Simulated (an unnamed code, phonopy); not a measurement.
## InP: gap against volume, fitted and tested on a withheld row

The database entry behind the starting cell differs from later determinations by our own check (0.1 to 0.3 % short, probably kX units), so it need not match the best structure at ambient conditions.

System: InP, 1 In and 1 P in the cell, space group F-43m. From the study “InP (F-43m): phonons against volume”.

Method: DFT LDA, scalar-relativistic, plane waves, PAW (unnamed code). Settings shared by all rows: cutoff 420 eV. The log warns that the k-mesh is coarse for the response calculation and asks for a check on a denser one.

Computed values, one withheld:

```
volume (Å³/atom)  gap (eV)
           23.99     0.741
          24.361     0.659
          24.732         ?
          25.103     0.496
          25.474     0.416
          25.969     0.312
```

Q: Choose a law, fit it, and give the withheld gap (volume = 24.732 Å³/atom).

**Law.** While the same band edges bound the gap, it moves smoothly with the deformation; a parabola in u = ln(V/25.103) holds the slope and its change. In symbols, E_g = c0 + c1 u + c2 u², with gap in eV.

**Fit.** Least squares on 5 rows gives c0 = 0.49603, c1 = -5.42256 and c2 = -0.30494.

```
volume (Å³/atom)          u  computed     fit  computed − fit
           23.99   -0.04535     0.741  0.7413         -0.0003
          24.361  -0.030004     0.659  0.6585          0.0005
          25.103          0     0.496  0.4960          0.0000
          25.474   0.014671     0.416  0.4164         -0.0004
          25.969   0.033916     0.312  0.3118          0.0002
```

The slope at u = 0 is -5.42 eV per unit of ln V, the volume deformation potential of the gap.

**Prediction.** At volume = 24.732 Å³/atom, u = -0.014889, so the law predicts 0.5767 eV. The computed value is 0.577 eV, within one unit of its last digit of the prediction. The row lies between fitted rows, so this is an interpolation. The miss is of the size of the rounding of the printed values.

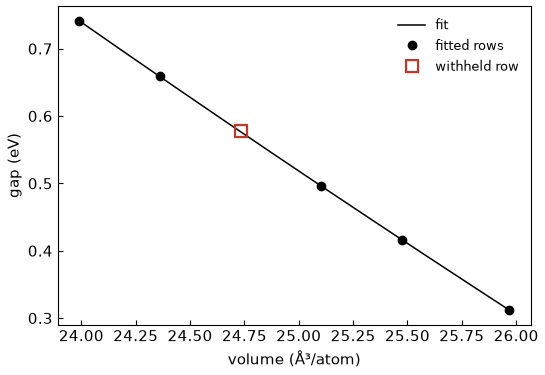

The rows, the fitted law and the withheld row.

Wall times in the study that this comes from, which may hold more runs than are used here (unnamed code, LDA, InP, 2 atoms, cutoff 420 eV), all on 4 threads of Arm Neoverse V1, shared host:

| run | k-mesh | q-mesh | runs | wall time |
| --- | --- | --- | --- | --- |
| SCF | 6×6×6 | – | 1 | 0.52 s |
| cell relaxation | 10×10×10 | – | 1 | 4.4 s |
| cell relaxation | 12×12×12 | – | 1 | 3.5 s |
| DFPT phonons | 12×12×12 | 4×4×4 | 6 | 4.7 to 5.1 min each |
| SCF | 12×12×12 | – | 5 | 1.4 to 1.5 s each |

[Logs are printed without paths, hosts, clocks, repeated set-up lines and the standing remarks that a program may print on its own settings, such as how far it seeks lower states.]

[Hosts, paths, dates, database ids (printed as entryN), source tags and the programs' standing remarks are cut or masked in the printed files.]

[A step with changed settings may run another functional than the one named; its input shows which.]
